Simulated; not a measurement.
# Phonons of PtS2 (P-3m1) against volume, part 2 of 2

Aim: how do the optical modes of PtS2 (P-3m1) move with volume?

DFT PBEsol+D3(BJ), scalar-relativistic, plane waves, PAW; PAW set soft_1.

So far, highest optical mode at the zone centre (no LO-TO term) (cm⁻¹): step 5 (modes at rest) 349.

## 7. Zone-centre modes of the member: 1.06 times the volume at rest

The zone-centre modes follow for 1.06 times the volume at rest.

Contents of input.yaml:

```yaml
crystal:
  lattice:
    - [3.5730496891, 0.0, 0.0]
    - [-1.7865248446, 3.0943517997, 0.0]
    - [0.0, 0.0, 4.6109676386]
  atoms:
    - { symbol: S, position: [0.3333333333, 0.6666666667, 0.2588272791] }
    - { symbol: S, position: [0.6666666667, 0.3333333333, 0.7411727209] }
    - { symbol: Pt, position: [0.0, 0.0, 0.0] }
kpoints:
  mp_grid: { grid: [15, 15, 12] }
hamiltonian:
  xc: pbesol
  dispersion: d3bj
  pseudopotentials: { kind: paw, paw: { folder: soft_1 }, xc_functional: pbe }
scf:
  occupations: { method: methfessel_paxton, width: 0.2 }
output:
  eigenvalues: true
phonons:
  method: dfpt
```

Launch:

```
$ dft run input.yaml --threads 4 --pin off --max-ram 10240MiB --backend cpu --events-out ev --progress --plain --runs-dir out
```

Numbers of over 12 decimals in the logs are rounded to 6 here.

The log of the run:

```text
[...]
Crystal: 3 atoms, lattice volume = 50.980 Å³
Basis set: ecut = 420 eV, 981 PW (Γ), exchange–correlation on 48×48×64 points (8 copies of the dense FFT grid, shifted against one another)
Bands: 19, of which v1, the nominal top of the filled ones, is band 15 counted from 1 (14 counted from 0)
Symmetry: 12 space group operations
k-points: 728 of 2700 (irreducible under 2 space group operations, time reversal used)
[...]
SCF iter   1: F=—  HF=-14158.177303 eV  |F-HF|=—  |Δ(HF+E_count)|=         —  Δρ=7.87e-2  dr2=2.71e0  ethr=3.10e-3  ⟨swp⟩=6.3  Hψ=74638  notcnv=0
[...]
SCF iter  10: F=-14157.612244 eV  HF=-14157.612244 eV  |F-HF|=5.46e-12  |Δ(HF+E_count)|=  1.82e-11  S|Δr|=    0.00e0  Δρ=3.82e-8  dr2=5.74e-13  ethr=1.00e-12  ⟨swp⟩=6.9  Hψ=68696  notcnv=0
SCF 1 converged in 10 iterations: F = -14157.612244 eV  dr2 = 5.74e-13
[...]
SCF converged after 10 iterations
[...]
Free energy (F): -14157.612244 eV
[...]
Internal energy: -14157.614756 eV  (E = F + TS)
E sigma→0 (E₀):  -14157.612872 eV
Entropy (-TS):   0.002512 eV (0.837 meV/atom)
Fermi energy:    12.675218 eV
[...]
--- Band table (eV; the first three rows and the last of 728) ---
  k-point 0: bands = [... 11 lower, 10.1661, 11.0426, 11.0426, 12.7677, 13.8189, 13.8189, 16.0144, 17.6358]
  k-point 1: bands = [... 11 lower, 10.1491, 10.9988, 10.9988, 12.6238, 13.8941, 13.8941, 16.0955, 17.7857]
  k-point 2: bands = [... 11 lower, 10.0902, 10.8857, 10.8857, 12.2596, 14.0985, 14.0985, 16.3360, 18.1667]
  k-point 727: bands = [... 11 lower, 9.0376, 9.2735, 9.7927, 11.3552, 13.4114, 13.7970, 17.4594, 19.7775]
[...]
ASR residual: 3.642e-5 → 0.000e0 eV/Å²; symmetrization residual: 1.512e-5 eV/Å²
[...]
ASR residual per site (eV/Å²): 7.03e-6 7.03e-6 3.64e-5
  Γ frequencies (cm⁻¹): 0.00 0.00 0.00 296.26 296.26 307.19 307.19 322.14 329.06
[...]
```

Wall time 39 s (4 threads of INTEL XEON PLATINUM 8581C at 2.10GHz (Emerald Rapids), shared host); peak memory 2.1 GiB.

This step gave:

```
sum-rule residual before enforcement                    : 3.64e-5 eV/Å²
highest optical mode at the zone centre (no LO-TO term) : 329.1 cm⁻¹
lowest optical zone-centre mode                         : 296.3 cm⁻¹
```

Patterns of degenerate modes are one choice out of their space. Modes at Γ, with each element's share of the kinetic energy:

| mode | frequency (cm⁻¹) | symmetry | S % | Pt % |
| --- | --- | --- | --- | --- |
| 1 | 0.0 | acoustic | 25 | 75 |
| 2 | 0.0 | acoustic | 25 | 75 |
| 3 | 0.0 | acoustic | 25 | 75 |
| 4 | 296.3 | Eg | 100 | 0 |
| 5 | 296.3 | Eg | 100 | 0 |
| 6 | 307.2 | Eu | 75 | 25 |
| 7 | 307.2 | Eu | 75 | 25 |
| 8 | 322.1 | A2u | 75 | 25 |
| 9 | 329.1 | A1g | 100 | 0 |

The lowest optical mode is real, 296 cm⁻¹, and the highest lies at 329.1 cm⁻¹.

For the highest optical mode at the zone centre (no LO-TO term), step 5 gave 349 cm⁻¹; this run, with volume ratio 1.06, gives 329 cm⁻¹ (-6 %).

## 8. A member of the series: 0.9 times the volume at rest

The cell is set to 0.9 times the volume at rest, and shape and atoms relax at that volume.

input.yaml, the sections that differ from step 7:

```yaml
crystal:
  lattice:
    - [3.4871687235, 0.0, 0.0]
    - [-1.7435843618, 3.0199767018, 0.0]
    - [0.0, 0.0, 4.1101806312]
  atoms:
    - { symbol: S, position: [0.3333333333, 0.6666666667, 0.2855542827] }
    - { symbol: S, position: [0.6666666667, 0.3333333333, 0.7144457173] }
    - { symbol: Pt, position: [0.0, 0.0, 0.0] }
output:
  forces: true
  stress: true
  eigenvalues: true
relax:
  adjacent_minimum: "off"
  f_tol: 0.001
  max_steps: 60
  cell: { stress_tol: 0.01, fix: [volume] }
# kpoints, hamiltonian, scf: as in step 7
# phonons: removed
```

The log of the run:

```text
[...]
Crystal: 3 atoms, lattice volume = 43.285 Å³
Basis set: ecut = 420 eV, 811 PW (Γ), exchange–correlation on 48×48×60 points (8 copies of the dense FFT grid, shifted against one another)
Bands: 19, of which v1, the nominal top of the filled ones, is band 15 counted from 1 (14 counted from 0)
Symmetry: 12 space group operations
[...]
k-points: 284 of 2700
[...]
--- Relaxed structure (4 steps of the walk, 4 accepted, 2 SCFs on fresh bases) ---
[...]
cell:  # Å, volume = 43.2850 Å³
    - [3.496906, 2.8948093906464458e-11, -3.593321115833723e-19]
    - [-1.748453, 3.028409, 4.9085679281841e-19]
    - [-4.235298037819778e-19, 4.2352980377499134e-19, 4.087324]
  atoms:
    - { symbol: S, position: [0.333333, 0.666667, 0.288875] }
    - { symbol: S, position: [0.666667, 0.333333, 0.711125] }
    - { symbol: Pt, position: [0, 0, 0] }
[key lines of the parts left out:]
SCF converged after 6 iterations
Free energy (F): -14157.481025 eV
Fermi energy:    15.805712 eV
P = ⅓ Tr σ = 12.6330 GPa (126.330 kbar)
```

Run time: 11 s. Hardware: 4 threads; peak memory 0.57 GiB.

The steps of the relaxation:

| step | energy less that of the first step (eV) | largest force component (eV/Å) | pressure (GPa) | volume (Å³) |
| --- | --- | --- | --- | --- |
| 1 | 0.0000 | 0.2726 | 14.27 | 43.29 |
| 2 | -0.0047 | 0.0103 | 12.58 | 43.29 |
| 3 | -0.0049 | 0.0008 | 12.63 | 43.29 |
| 4* | -0.0049 | 0.0008 | 12.63 | 43.29 |
| 5 | -0.0049 | 0.0000 | 12.63 | 43.29 |
| 6* | -0.0049 | 0.0000 | 12.63 | 43.29 |

Relaxation steps marked * repeat the geometry before them on a plane-wave basis chosen anew for their cell, so energy and pressure can jump there.

The run keeps the 12 symmetry operations that it works with, so distortions that break them were not tested.

| conventional cell, symmetrised | before | after | change |
| --- | --- | --- | --- |
| a (Å) | 3.487 | 3.497 | +0.3 % |
| b (Å) | 3.487 | 3.497 | +0.3 % |
| c (Å) | 4.110 | 4.087 | -0.6 % |
| volume (Å³/atom) | 14.43 | 14.43 | -0.0 % |

The atoms that moved most (Å, as changes of fractional coordinates times the final cell):

| atom | dx | dy | dz | length |
| --- | --- | --- | --- | --- |
| S1 | 0.000 | 0.000 | 0.014 | 0.014 |
| S2 | 0.000 | 0.000 | -0.014 | 0.014 |

The relaxed structure:

```xyz
3
Lattice="3.4969 0.0000 0.0000 -1.7485 3.0284 0.0000 0.0000 0.0000 4.0873" Properties=species:S:1:pos:R:3 pbc="T T T"
S     0.0000    2.0189    1.1807
S     1.7485    1.0095    2.9066
Pt    0.0000    0.0000    0.0000
```

This step gave:

```yaml
pressure: 12.63 GPa
volume_per_atom: 14.43 Å³
```

The largest force component left is 0.0034 meV/Å, at a pressure of 12.63 GPa.

## 9. Modes of this member: 0.9 times the volume at rest

The zone-centre modes follow for 0.9 times the volume at rest.

input.yaml, the sections that differ from step 8:

```yaml
crystal:
  lattice:
    - [3.4969055374, 0.0, 0.0]
    - [-1.7484527687, 3.02840903, 0.0]
    - [0.0, 0.0, 4.0873236525]
  atoms:
    - { symbol: S, position: [0.3333333333, 0.6666666667, 0.2888746202] }
    - { symbol: S, position: [0.6666666667, 0.3333333333, 0.7111253798] }
    - { symbol: Pt, position: [0.0, 0.0, 0.0] }
output:
  eigenvalues: true
phonons:
  method: dfpt
# kpoints, hamiltonian, scf: as in step 8
# relax: removed
```

The log of the run:

```text
[...]
Crystal: 3 atoms, lattice volume = 43.285 Å³
Basis set: ecut = 420 eV, 823 PW (Γ), exchange–correlation on 48×48×60 points (8 copies of the dense FFT grid, shifted against one another)
Bands: 19, of which v1, the nominal top of the filled ones, is band 15 counted from 1 (14 counted from 0)
Symmetry: 12 space group operations
k-points: 728 of 2700 (irreducible under 2 space group operations, time reversal used)
[...]
k-point 2: bands = [... 11 lower, 13.2639, 13.8296, 13.8296, 15.8900, 16.8693, 16.8693, 18.9759, 22.4438]
  k-point 727: bands = [... 11 lower, 12.1046, 12.3870, 12.8522, 14.7068, 17.2730, 17.4213, 20.5610, 22.8498]
[...]
ASR residual: 1.677e-4 → 0.000e0 eV/Å²; symmetrization residual: 3.179e-6 eV/Å²
[...]
ASR residual per site (eV/Å²): 4.11e-5 4.11e-5 1.68e-4
  Γ frequencies (cm⁻¹): 0.00 0.00 0.00 307.31 307.31 344.75 352.28 352.28 394.03
[...]
[key lines of the parts left out:]
SCF converged after 9 iterations
Free energy (F): -14157.481025 eV
Fermi energy:    15.805713 eV
```

Wall time 35 s (4 threads); peak memory 1.9 GiB; 2.1 min of CPU time.

This step gave:

* sum-rule residual before enforcement: 1.68e-4 eV/Å²
* highest optical mode at the zone centre (no LO-TO term): 394.0 cm⁻¹
* lowest optical zone-centre mode: 307.3 cm⁻¹

Patterns of degenerate modes are one choice out of their space. Modes at Γ, with each element's share of the kinetic energy:

| mode | frequency (cm⁻¹) | symmetry | S % | Pt % |
| --- | --- | --- | --- | --- |
| 1 | 0.0 | acoustic | 25 | 75 |
| 2 | 0.0 | acoustic | 25 | 75 |
| 3 | 0.0 | acoustic | 25 | 75 |
| 4 | 307.3 | Eg | 100 | 0 |
| 5 | 307.3 | Eg | 100 | 0 |
| 6 | 344.8 | A2u | 75 | 25 |
| 7 | 352.3 | Eu | 75 | 25 |
| 8 | 352.3 | Eu | 75 | 25 |
| 9 | 394.0 | A1g | 100 | 0 |

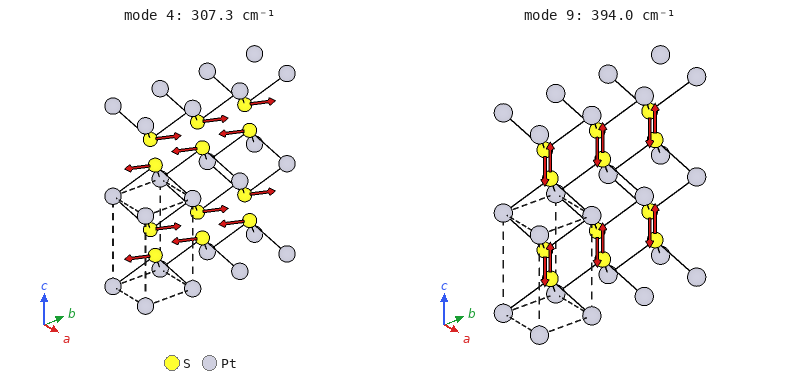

Displacement patterns of modes 4 and 9 at Γ; arrows are exaggerated. Bonds to atoms that aren't drawn are left out. 1×3×2 cells are drawn. Some periodic images of atoms are drawn too.

The lowest optical mode is real, 307 cm⁻¹, and the highest lies at 394.0 cm⁻¹.

For the highest optical mode at the zone centre (no LO-TO term), step 5 gave 349 cm⁻¹; this run, with volume ratio 0.9, gives 394 cm⁻¹ (+13 %).

## 10. All members side by side

The members are set side by side, also those not shown above.

Each row is one cell with its response, relaxed at fixed volume as far as symmetry leaves anything free; energies are extrapolated to zero smearing, and E0 is that at rest; shape and atoms are relaxed in each cell where symmetry leaves them free; all runs use 15×15×12 k points and Methfessel-Paxton smearing of 0.2 eV. State of the crystal along the series:

| volume ratio | V (Å³/atom) | pressure (GPa) | E - E0 (meV/atom) | first cell vector (Å) | third cell vector (Å) |
| --- | --- | --- | --- | --- | --- |
| 0.9 | 14.43 | 12.63 | 54.37 | 3.497 | 4.087 |
| 0.92 | 14.75 | 9.21 | 32.57 | 3.513 | 4.14 |
| 0.94 | 15.07 | 6.275 | 17.13 | 3.527 | 4.196 |
| 0.96 | 15.39 | 3.787 | 7.104 | 3.54 | 4.255 |
| 0.98 | 15.71 | 1.703 | 1.649 | 3.551 | 4.317 |
| 0.99 | 15.87 | 0.7986 | 0.3952 | 3.555 | 4.349 |
| 1 | 16.03 | 6.30e-5 | 0 | 3.559 | 4.383 |
| 1.02 | 16.35 | -1.341 | 1.398 | 3.566 | 4.454 |
| 1.04 | 16.67 | -2.323 | 5.103 | 3.571 | 4.53 |
| 1.06 | 16.99 | -2.993 | 10.44 | 3.573 | 4.611 |

Each mode is tracked from rest by its pattern, and modes that stay within 0.3 cm⁻¹ of each other stand once; shape and atoms are relaxed in each cell where symmetry leaves them free; all runs use 15×15×12 k points and Methfessel-Paxton smearing of 0.2 eV. Optical modes along the series:

| V (Å³/atom) | mode 4 Eg (cm⁻¹) | mode 6 Eu (cm⁻¹) | mode 8 A2u (cm⁻¹) | mode 9 A1g (cm⁻¹) |
| --- | --- | --- | --- | --- |
| 14.43 | 307.3 | 352.3 | 344.8 | 394 |
| 14.75 | 305.1 | 344.3 | 339.6 | 384.4 |
| 15.07 | 302.9 | 336.8 | 335.2 | 374.3 |
| 15.39 | 301.8 | 330 | 331.4 | 365.2 |
| 15.71 | 301.1 | 323.8 | 328.2 | 357.5 |
| 15.87 | 300.4 | 321 | 326.9 | 353.6 |
| 16.03 | 299.6 | 318.4 | 325.7 | 349.3 |
| 16.35 | 297.8 | 313.6 | 323.9 | 341.1 |
| 16.67 | 296.6 | 309.8 | 322.7 | 334.1 |
| 16.99 | 296.3 | 307.2 | 322.1 | 329.1 |

From cubic fits (parabolas where under five rows exist) of ln ω and P against ln V through the rows within about 4 % of rest: γ = −d ln ω / d ln V and dω/dP = γ ω / B. Slopes at rest:

| mode | fitted frequency at rest (cm⁻¹) | Grüneisen parameter γ | dω/dP (cm⁻¹/GPa) |
| --- | --- | --- | --- |
| mode 4 Eg | 299.5 | 0.3 | 1.19 |
| mode 6 Eu | 318.3 | 0.81 | 3.38 |
| mode 8 A2u | 325.7 | 0.34 | 1.45 |
| mode 9 A1g | 349.3 | 1.2 | 5.54 |

## 11. Results

```yaml
members: 10
highest_optical_mode_at_the_zone_centre_no_lo_to_term_at_rest: 349.3 cm⁻¹
bulk_modulus_at_rest: 76.0 GPa
mode_4_eg_gamma: 0.30
mode_6_eu_gamma: 0.81
mode_8_a2u_gamma: 0.34
mode_9_a1g_gamma: 1.20
```

**Reading.** The series spans -3.0 to 12.6 GPa, and the slope at rest gives a bulk modulus of 76 GPa. Among the modes in the table of slopes γ runs from 0.30 (mode 4 Eg) to 1.20 (mode 9 A1g). One k mesh and one cutoff serve the ground states and modes of all volumes. These are harmonic frequencies at zero temperature: anharmonic shifts, linewidths and thermal expansion are left out. Spin-orbit coupling is left out, which can matter for the heavy elements here. With no gap, or one that is small against the smearing, the frequencies hang on the k mesh and the smearing, most of all near Kohn anomalies. A semilocal functional can close a gap that the real compound would have, so the metallic treatment may be an artefact of the level. In the phonons the program holds the C6 weights of the dispersion term fixed, leaving out their change with coordination. The PAW files were made for PBE; the program adapts parts of them to the functional of the run, but their partial waves stay those of PBE, an approximation that was not tested in this session. Only the zone centre was solved, so an instability at another wavevector cannot show here.

[Logs are printed without paths, hosts, clocks, repeated set-up lines and the standing remarks that a program may print on its own settings, such as how far it seeks lower states.]

[Hosts, paths, dates, database ids (printed as entryN), source tags and the programs' standing remarks are cut or masked in the printed files.]
